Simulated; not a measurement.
# Gd (Gadolinium): parallel and opposed starts, part 2 of 2

Wanted: the moments of Gd (Gadolinium) and the energy of each order that was tried.

Plane-wave spin-polarised DFT; first run at PBEsol with U = 6 eV on Gd f; each input names its own settings.

So far, largest site moment (μB): step 2 (order 1, typed as ferro ++) 7.45.

**3. Order 2, typed as antiferro +−**

Level of this step: PBEsol with U = 6 eV on Gd f; plane-wave spin-polarised DFT, collinear, default PAW files, self-consistent single point.

Opposed moments come next; the k mesh has the same density, so that energies compare.

The input, input.yaml:

```yaml
crystal:
  lattice:
    - [3.636, 0.0, 0.0]
    - [-1.818, 3.1488683682, 0.0]
    - [0.0, 0.0, 5.7826]
  atoms:
    - { symbol: Gd, position: [0.3333333333, 0.6666666667, 0.25], spin: 7.0 }
    - { symbol: Gd, position: [0.6666666667, 0.3333333333, 0.75], spin: -7.0 }
magnetization:
  spin_polarized: true
kpoints:
  mp_grid: { grid: [12, 12, 8] }
hamiltonian:
  xc: pbesol
  hubbard:
    sites: [{ species: Gd, l: f, u_eff: 6.0 }]
    projectors: ortho-atomic
scf:
  occupations: { method: fermi_dirac, width: 0.15 }
  lower_state_search: "off"
checkpoint:
  write: ground.run
  compress: false
  write_wavefunctions: false
  write_every: 100000
output:
  write_density: true
  write_potential: true
  elf: true
  volumetric_format: npy
```

Started as:

```sh
$ dft run input.yaml --threads 4 --pin off --max-ram 8192MiB --backend cpu --events-out ev --progress --plain --runs-dir out
```

Numbers of over 12 decimals in the logs are rounded to 6 here.

Log:

```text
[...]
Crystal: 2 atoms, lattice volume = 66.207 Å³
Basis set: ecut = 420 eV, 1291 PW (Γ)
Bands: 30, of which v1, the nominal top of the filled ones, is band 18 counted from 1 (17 counted from 0)
Symmetry: 12 space group operations
[...]
k-points: 95 of 1152 (time reversal used)
[...]
Starting moments: Σ|m| = 14 μB on 2 of 2 sites
Starting magnetic order: antiferromagnet; an inversion exchanges its spin sublattices: spin-degenerate at every k-point
[...]
SCF iter   1: F=—  HF=-18451.091221 eV  |F-HF|=—  |Δ(HF+E_count)|=         —  Δρ=2.70e-1 (↑2.70e-1 ↓2.70e-1)  dr2=2.58e0  dr2_m=4.37e1  M=-0.000 μB ∫|m|=15.528 μB  β_m=1.00  ethr=3.10e-3  ⟨swp⟩=4.9  Hψ=20982  notcnv=0
[...]
SCF iter  13: F=-18455.751107 eV  HF=-18455.751107 eV  |F-HF|=2.89e-8  |Δ(HF+E_count)|=   1.02e-6  Δρ=4.45e-6 (↑4.45e-6 ↓4.42e-6)  dr2=5.72e-9  dr2_m=1.02e-8  M=-0.000 μB ∫|m|=15.086 μB  ethr=2.78e-10  ⟨swp⟩=6.2  Hψ=24634  notcnv=0
SCF 1, on 30 bands, converged in 13 iterations: F = -18455.751107 eV; the run's SCF on all bands comes behind
[...]
SCF converged after 13 iterations
Magnetization: -0.0000 μB (18.0000 up, 18.0000 down)
Absolute magnetization: 15.0858 μB (∫|ρ↑−ρ↓|, with the PAW one-centre terms)
[...]
Per-site moments (μB) at R_I (Å): [(7.363084, 1.473869), (-7.363084, 1.473869)]
Free energy (F): -18455.751107 eV
[...]
Internal energy: -18455.532345 eV  (E = F + TS)
E sigma→0 (E₀):  -18455.641726 eV
Entropy (-TS):   -0.218762 eV (-109.381 meV/atom)
Fermi energy:    12.125592 eV
[...]
--- Band table (eV; the first three rows and the last of 190) ---
  k-point 0 ↑: bands = [... 14 lower, 3.9827, 7.4179, 10.0936, 13.5243, 13.5243, 13.5881, 14.0814, 14.7453, ... 8 higher]
  k-point 1 ↑: bands = [... 14 lower, 3.9827, 7.5286, 10.0594, 13.3884, 13.4909, 13.4909, 14.0109, 14.5603, ... 8 higher]
  k-point 2 ↑: bands = [... 14 lower, 3.9827, 7.8439, 9.9135, 13.0159, 13.4278, 13.4278, 13.7914, 14.3388, ... 8 higher]
  k-point 94 ↓: bands = [... 14 lower, 3.9522, 11.5295, 11.6229, 11.6750, 11.8805, 12.3720, 13.2949, 14.6772, ... 8 higher]
Bands: 31, of which v1, the nominal top of the filled ones, is band 18 counted from 1 (17 counted from 0)
[...]
SCF iter   2: F=-18455.751107 eV  HF=-18455.751107 eV  |F-HF|=2.28e-8  |Δ(HF+E_count)|=   6.94e-9  Δρ=3.63e-6 (↑3.63e-6 ↓3.62e-6)  dr2=3.02e-9  dr2_m=7.13e-9  M=-0.000 μB ∫|m|=15.086 μB  ethr=1.59e-11  ⟨swp⟩=7.3  Hψ=25482  notcnv=0
SCF 2 converged in 2 iterations: F = -18455.751107 eV  dr2 = 3.02e-9
SCF converged after 15 iterations (13 of them on 30 bands)
Magnetization: -0.0000 μB (18.0000 up, 18.0000 down)
Absolute magnetization: 15.0857 μB (∫|ρ↑−ρ↓|, with the PAW one-centre terms)
[...]
Per-site moments (μB) at R_I (Å): [(7.363071, 1.473869), (-7.363071, 1.473869)]
Free energy (F): -18455.751107 eV
[...]
Internal energy: -18455.532342 eV  (E = F + TS)
E sigma→0 (E₀):  -18455.641725 eV
Entropy (-TS):   -0.218765 eV (-109.382 meV/atom)
Fermi energy:    12.125590 eV
[...]
--- Band table (eV; the first three rows and the last of 190) ---
  k-point 0 ↑: bands = [... 14 lower, 3.9826, 7.4179, 10.0936, 13.5243, 13.5243, 13.5881, 14.0813, 14.7453, ... 9 higher]
  k-point 1 ↑: bands = [... 14 lower, 3.9826, 7.5286, 10.0594, 13.3884, 13.4909, 13.4909, 14.0109, 14.5603, ... 9 higher]
  k-point 2 ↑: bands = [... 14 lower, 3.9826, 7.8439, 9.9135, 13.0159, 13.4278, 13.4278, 13.7914, 14.3388, ... 9 higher]
  k-point 94 ↓: bands = [... 14 lower, 3.9522, 11.5295, 11.6229, 11.6750, 11.8805, 12.3721, 13.2949, 14.6772, ... 9 higher]
Occupation matrices written to <dir>
```

The job ended after 20 s (4 threads of Arm Neoverse V2, shared host; peak memory 0.71 GiB).

Site moment by atom:

| atom | site moment (μB) |
| --- | --- |
| Gd1 | 7.36 |
| Gd2 | -7.36 |

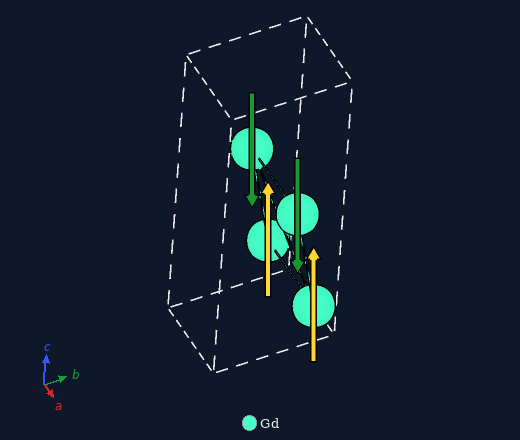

Site moment as arrows, the longest 7.36 μB. Up and down stand for the sign. Arrows give size and sign along the axis of quantisation, drawn up and down the page. The two directions have two colours. 2×1×1 cells are drawn.

The run ends antiferromagnetic, with moments up to 7.36 μB, 22.3 meV an atom above the first run in free energy.

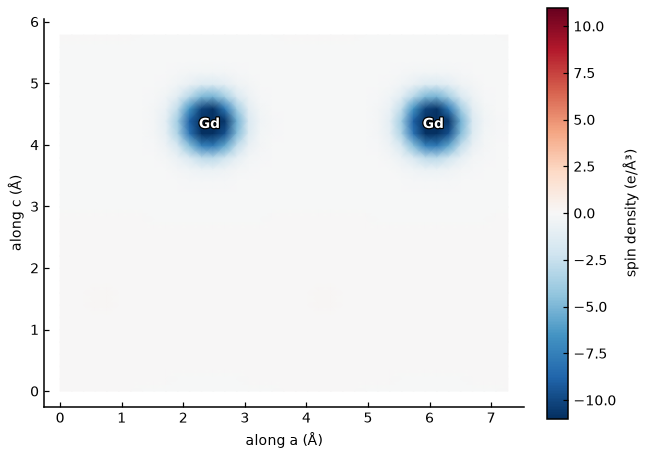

Spin density in the ac plane at fractional y = 0.333, with atoms of Gd within 0.2 Å of it.

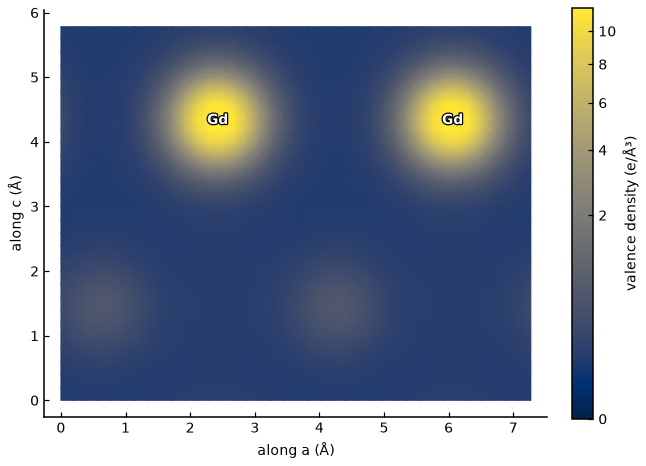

Valence density in the ac plane at fractional y = 0.333, with atoms of Gd within 0.2 Å of it. It is the smooth field of the valence electrons, not physical close to the nuclei. The colour scale is stretched toward low values.

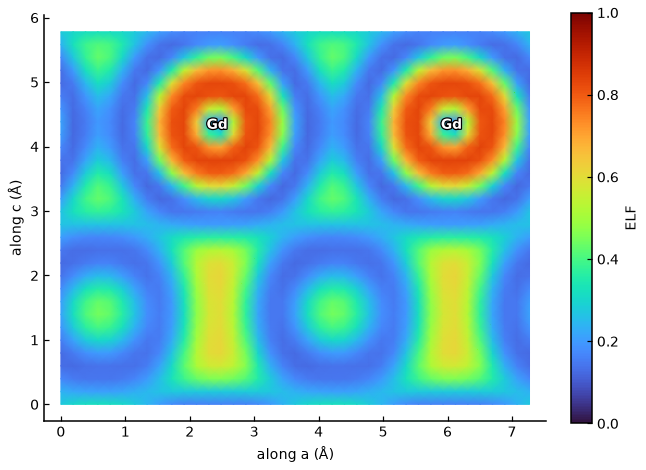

ELF in the ac plane at fractional y = 0.333, with atoms of Gd within 0.2 Å of it. It is the smooth field of the valence electrons, not physical close to the nuclei.

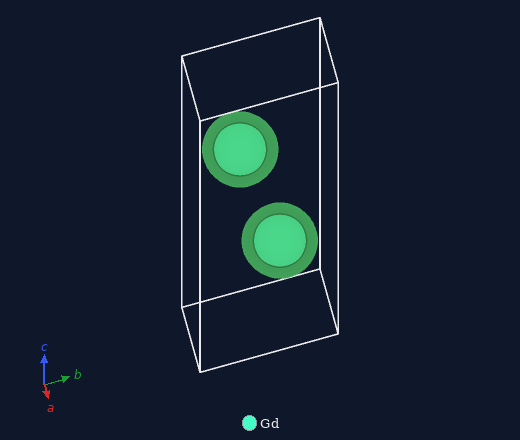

Surface of ELF = 0.76.

**4. Start 3: antiferro q=(0,0,1/2) +−+−**

Wavevectors q are in fractions of the reciprocal vectors of the first cell as typed.

The cell is doubled to 4 atoms to hold this order.

input.yaml, the sections that differ from step 3:

```yaml
crystal:
  lattice:
    - [3.636, 0.0, 0.0]
    - [-1.818, 3.1488683682, 0.0]
    - [0.0, 0.0, 11.5652]
  atoms:
    - { symbol: Gd, position: [0.3333333333, 0.6666666667, 0.125], spin: 7.0 }
    - { symbol: Gd, position: [0.3333333333, 0.6666666667, 0.625], spin: -7.0 }
    - { symbol: Gd, position: [0.6666666667, 0.3333333333, 0.375], spin: 7.0 }
    - { symbol: Gd, position: [0.6666666667, 0.3333333333, 0.875], spin: -7.0 }
kpoints:
  mp_grid: { grid: [12, 12, 4] }
# magnetization, hamiltonian, scf, checkpoint: as in step 3
# output: removed
```

Log:

```text
[...]
Crystal: 4 atoms, lattice volume = 132.413 Å³
Basis set: ecut = 420 eV, 2547 PW (Γ)
Bands: 60, of which v1, the nominal top of the filled ones, is band 36 counted from 1 (35 counted from 0)
Symmetry: 12 space group operations
[...]
k-points: 69 of 576
[...]
Starting moments: Σ|m| = 28 μB on 4 of 4 sites
[...]
k-point 1 ↑: bands = [... 32 lower, 9.4426, 10.2118, 12.7767, 13.1720, 13.2848, 13.2848, 13.4923, 13.4923, ... 21 higher]
  k-point 2 ↑: bands = [... 32 lower, 9.6234, 10.2274, 12.8365, 13.1352, 13.2755, 13.2755, 13.4918, 13.5007, ... 21 higher]
  k-point 68 ↓: bands = [... 32 lower, 11.2832, 11.5638, 11.7029, 11.7160, 11.7160, 12.2306, 12.9848, 12.9848, ... 21 higher]
Occupation matrices written to <dir>
[key lines of the parts left out:]
SCF converged after 23 iterations (21 of them on 60 bands)
Magnetization: 0.0000 μB (36.0000 up, 36.0000 down)
Free energy (F): -36911.553374 eV
Fermi energy:    12.170677 eV
```

Wall time 23 s (4 threads); peak memory 1.1 GiB; 90 s of CPU time.

Site moment by atom:

| atom | site moment (μB) |
| --- | --- |
| Gd1 | 7.43 |
| Gd2 | -7.43 |
| Gd3 | 7.43 |
| Gd4 | -7.43 |

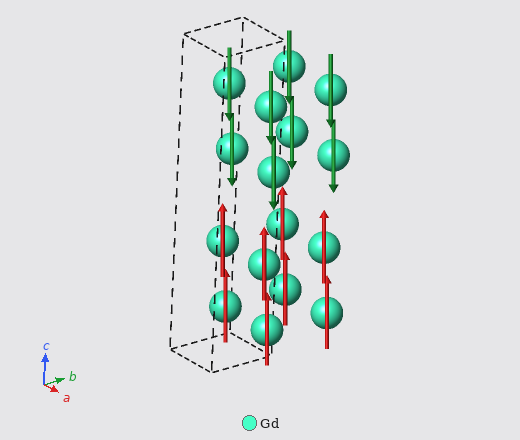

Site moment as arrows, the longest 7.43 μB. Up and down stand for the sign. Arrows give size and sign along the axis of quantisation, drawn up and down the page. The two directions have two colours. 2×2×1 cells are drawn.

The run ends antiferromagnetic, with moments up to 7.43 μB, 9.54 meV an atom above the first run in free energy.

**5. Order 4, typed as antiferro q=(0,1/2,0) +−+−**

The density is converged from the given moments; the state reached depends on that start.

The cell is doubled to 4 atoms to hold this order.

This run holds the same structure in another cell (b 3.636 → 7.272 Å, c 11.565 → 5.783 Å).

input.yaml, the sections that differ from step 4:

```yaml
crystal:
  lattice:
    - [3.636, 0.0, 0.0]
    - [-3.636, 6.2977367364, 0.0]
    - [0.0, 0.0, 5.7826]
  atoms:
    - { symbol: Gd, position: [0.3333333333, 0.3333333334, 0.25], spin: 7.0 }
    - { symbol: Gd, position: [0.3333333333, 0.8333333333, 0.25], spin: -7.0 }
    - { symbol: Gd, position: [0.6666666667, 0.1666666666, 0.75], spin: 7.0 }
    - { symbol: Gd, position: [0.6666666667, 0.6666666666, 0.75], spin: -7.0 }
kpoints:
  mp_grid: { grid: [12, 6, 8] }
# magnetization, hamiltonian, scf, checkpoint: as in step 4
```

Log:

```text
[...]
Crystal: 4 atoms, lattice volume = 132.413 Å³
Basis set: ecut = 420 eV, 2599 PW (Γ)
Bands: 60, of which v1, the nominal top of the filled ones, is band 36 counted from 1 (35 counted from 0)
Symmetry: 8 space group operations
[...]
k-points: 125 of 576
[...]
Starting moments: Σ|m| = 28 μB on 4 of 4 sites
[...]
k-point 1 ↑: bands = [... 32 lower, 10.3146, 10.7961, 11.4071, 12.2091, 13.2857, 13.4534, 13.6265, 13.8137, ... 21 higher]
  k-point 2 ↑: bands = [... 32 lower, 10.1643, 10.7624, 11.8691, 11.8724, 13.0764, 13.3759, 13.5103, 13.7698, ... 21 higher]
  k-point 124 ↓: bands = [... 32 lower, 11.2240, 11.2240, 12.0828, 12.0828, 12.5474, 12.5474, 12.7514, 12.7514, ... 21 higher]
Occupation matrices written to <dir>
[key lines of the parts left out:]
SCF converged after 15 iterations (13 of them on 60 bands)
Magnetization: -0.0000 μB (36.0000 up, 36.0000 down)
Free energy (F): -36911.502942 eV
Fermi energy:    12.127032 eV
```

Wall time 70 s (4 threads); peak memory 1.8 GiB; 4.4 min of CPU time.

The run ends antiferromagnetic, with moments up to 7.38 μB, 22.2 meV an atom above the first run in free energy.

**6. Order 5, typed as antiferro q=(0,1/2,1/2) +−+−**

The density is converged from the given moments; the state reached depends on that start.

The cell is doubled to 4 atoms to hold this order.

This run holds the same structure in another cell (c 5.783 → 6.831 Å, α 90.0 → 57.8°, β 90.0 → 105.4°).

input.yaml, the sections that differ from step 5:

```yaml
crystal:
  lattice:
    - [3.636, 0.0, 0.0]
    - [-3.636, 6.2977367364, 0.0]
    - [-1.818, 3.1488683682, 5.7826]
  atoms:
    - { symbol: Gd, position: [0.3333333333, 0.2083333333, 0.25], spin: 7.0 }
    - { symbol: Gd, position: [0.3333333333, 0.7083333333, 0.25], spin: -7.0 }
    - { symbol: Gd, position: [0.6666666667, 0.7916666666, 0.75], spin: 7.0 }
    - { symbol: Gd, position: [0.6666666667, 0.2916666666, 0.75], spin: -7.0 }
kpoints:
  mp_grid: { grid: [14, 7, 14] }
# magnetization, hamiltonian, scf, checkpoint: as in step 5
```

Log:

```text
[...]
Crystal: 4 atoms, lattice volume = 132.413 Å³
Basis set: ecut = 420 eV, 2583 PW (Γ)
Bands: 60, of which v1, the nominal top of the filled ones, is band 36 counted from 1 (35 counted from 0)
Symmetry: 4 space group operations
[...]
k-points: 372 of 1372
[...]
Starting moments: Σ|m| = 28 μB on 4 of 4 sites
[...]
k-point 1 ↑: bands = [... 32 lower, 10.2207, 10.4537, 11.9271, 12.1420, 13.4030, 13.7553, 13.7614, 13.9150, ... 21 higher]
  k-point 2 ↑: bands = [... 32 lower, 10.1677, 10.5955, 11.8402, 12.1221, 13.2634, 13.6286, 13.7034, 13.8723, ... 21 higher]
  k-point 371 ↓: bands = [... 32 lower, 10.9996, 11.3703, 11.6645, 11.8329, 12.1598, 12.3821, 12.9128, 13.1475, ... 21 higher]
Occupation matrices written to <dir>
[key lines of the parts left out:]
SCF converged after 20 iterations (18 of them on 60 bands)
Magnetization: 0.0000 μB (36.0000 up, 36.0000 down)
Free energy (F): -36911.483001 eV
Fermi energy:    12.132892 eV
```

Wall time 2 min (4 threads); peak memory 4.1 GiB.

The run ends antiferromagnetic, with moments up to 7.35 μB, 27.1 meV an atom above the first run in free energy.

**7. Start 6: antiferro q=(0,1/2,0) +−−+**

This order needs a doubled cell of 4 atoms.

input.yaml, the sections that differ from step 6:

```yaml
crystal:
  lattice:
    - [3.636, 0.0, 0.0]
    - [-3.636, 6.2977367364, 0.0]
    - [0.0, 0.0, 5.7826]
  atoms:
    - { symbol: Gd, position: [0.3333333333, 0.3333333334, 0.25], spin: 7.0 }
    - { symbol: Gd, position: [0.3333333333, 0.8333333333, 0.25], spin: -7.0 }
    - { symbol: Gd, position: [0.6666666667, 0.1666666666, 0.75], spin: -7.0 }
    - { symbol: Gd, position: [0.6666666667, 0.6666666666, 0.75], spin: 7.0 }
kpoints:
  mp_grid: { grid: [12, 6, 8] }
# magnetization, hamiltonian, scf, checkpoint: as in step 6
```

Log:

```text
[...]
Crystal: 4 atoms, lattice volume = 132.413 Å³
Basis set: ecut = 420 eV, 2599 PW (Γ)
Bands: 60, of which v1, the nominal top of the filled ones, is band 36 counted from 1 (35 counted from 0)
Symmetry: 8 space group operations
[...]
k-points: 125 of 576
[...]
Starting moments: Σ|m| = 28 μB on 4 of 4 sites
[...]
k-point 1 ↑: bands = [... 32 lower, 10.3153, 10.7270, 11.3689, 12.2058, 13.4111, 13.6115, 13.6768, 13.7317, ... 21 higher]
  k-point 2 ↑: bands = [... 32 lower, 10.1823, 10.7248, 11.8112, 11.8687, 13.0771, 13.6136, 13.6540, 13.6840, ... 21 higher]
  k-point 124 ↓: bands = [... 32 lower, 10.9658, 10.9658, 12.2391, 12.2391, 12.3235, 12.3235, 12.7290, 12.7290, ... 21 higher]
Occupation matrices written to <dir>
[key lines of the parts left out:]
SCF converged after 21 iterations (19 of them on 60 bands)
Magnetization: -0.0000 μB (36.0000 up, 36.0000 down)
Free energy (F): -36911.440968 eV
Fermi energy:    12.120877 eV
```

The job ended after 80 s (4 threads; peak memory 1.8 GiB; 5.3 min of CPU time).

The run ends antiferromagnetic, with moments up to 7.30 μB, 37.6 meV an atom above the first run in free energy.

**8. The states side by side**

Lowest of the starts tried; no proof of the ground state. Ranking, by row:

| typed order | final state | order kept | energy over the lowest (meV an atom) | energy (meV a magnetic atom) | largest moment (μB) | net moment (μB a cell) | atoms |
| --- | --- | --- | --- | --- | --- | --- | --- |
| ferro ++ | ferromagnetic | yes | 0 | 0 | 7.452 | 15.48 | 2 |
| antiferro q=(0,0,1/2) +-+- | antiferromagnetic | yes | 9.544 | 9.544 | 7.43 | 0 | 4 |
| antiferro q=(0,1/2,0) +-+- | antiferromagnetic | yes | 22.15 | 22.15 | 7.379 | 0 | 4 |
| antiferro +- | antiferromagnetic | yes | 22.33 | 22.33 | 7.363 | 0 | 2 |
| antiferro q=(0,1/2,1/2) +-+- | antiferromagnetic | yes | 27.14 | 27.14 | 7.349 | 0 | 4 |
| antiferro q=(0,1/2,0) +--+ | antiferromagnetic | yes | 37.65 | 37.65 | 7.299 | 0 | 4 |

**9. Do the couplings give these energies?**

Couplings from a run on the lowest state (constrained moments), the nearest shells, then any above a tenth of the largest J:

| pair | distance (Å) | mean J (meV) | range within the shell (meV) |
| --- | --- | --- | --- |
| Gd–Gd | 3.57 | 1.33 | 0 |
| Gd–Gd | 3.64 | 1.56 | 0 |
| Gd–Gd | 5.10 | -0.828 | 0 |
| Gd–Gd | 5.78 | -0.672 | 0 |
| Gd–Gd | 6.26 | 0.0646 | 0 |
| Gd–Gd | 6.30 | 0.0938 | 0 |
| Gd–Gd | 6.83 | -0.110 | 0 |
| Gd–Gd | 7.27 | -0.139 | 0 |
| Gd–Gd | 8.10 | 0.236 | 0 |
| Gd–Gd | 8.92 | 0.202 | 0 |

With E = −Σ J e·e over ordered pairs, summed pair by pair out to 11.48 Å, the orders cost (meV a magnetic atom):

| typed order | self-consistent | from the couplings |
| --- | --- | --- |
| ferro ++ | 0.0 | 0.0 |
| antiferro q=(0,0,1/2) +-+- | 9.5 | 6.8 |
| antiferro q=(0,1/2,0) +-+- | 22.2 | 11.9 |
| antiferro +- | 22.3 | 15.6 |
| antiferro q=(0,1/2,1/2) +-+- | 27.1 | 19.4 |
| antiferro q=(0,1/2,0) +--+ | 37.6 | 32.2 |

**10. Summary of results**

| Item | Value |
| --- | --- |
| lowest state found | ferromagnetic (typed ferro ++) |
| largest site moment in that state | 7.45 μB |
| net moment a cell in that state | 15.5 μB |
| next state | antiferromagnetic, 9.54 meV a magnetic atom higher |

**Reading.** Of the runs that finished, the ferromagnetic state from the start «ferro ++» lies lowest, with moments up to 7.45 μB, 9.5 meV a magnetic atom below the next, an antiferromagnetic state. The moments on Gd change by no more than 3 % between the orders, so they keep their size. The couplings rank the orders as the self-consistent runs do; the largest miss is 10.2 meV, on an order at 22.2 meV. These are free energies at a smearing of 0.15 eV; extrapolated to zero width the step to the next state is 18.0 meV a magnetic atom.

To bear in mind: The k meshes of the cells are not all equivalent, which blurs small differences. Only free energies at a smearing of 0.15 eV are compared; with states at the Fermi level the differences shift at zero width. Only 6 distinct collinear end states were compared; further patterns, canted and longer-period orders are not in the ranking. The cell is a database entry; whether it is the phase that this substance takes at low temperature was not checked, so the results belong to this structure alone. The program's own search for lower states was off in the run that this rests on. The 4f shell is half filled, so it carries no orbital moment to first order.

[Logs and program files are shortened in this print: banners, set-up blocks, solver, clock and traceback lines can be left out without a mark of their own.]

[Logs are printed without paths, hosts, clocks, repeated set-up lines and the standing remarks that a program may print on its own settings, such as how far it seeks lower states.]

[Hosts, paths, dates, database ids (printed as entryN), source tags and the programs' standing remarks are cut or masked in the printed files.]

[Where a cell is said to come from a database of computed structures, the database is the Materials Project.]
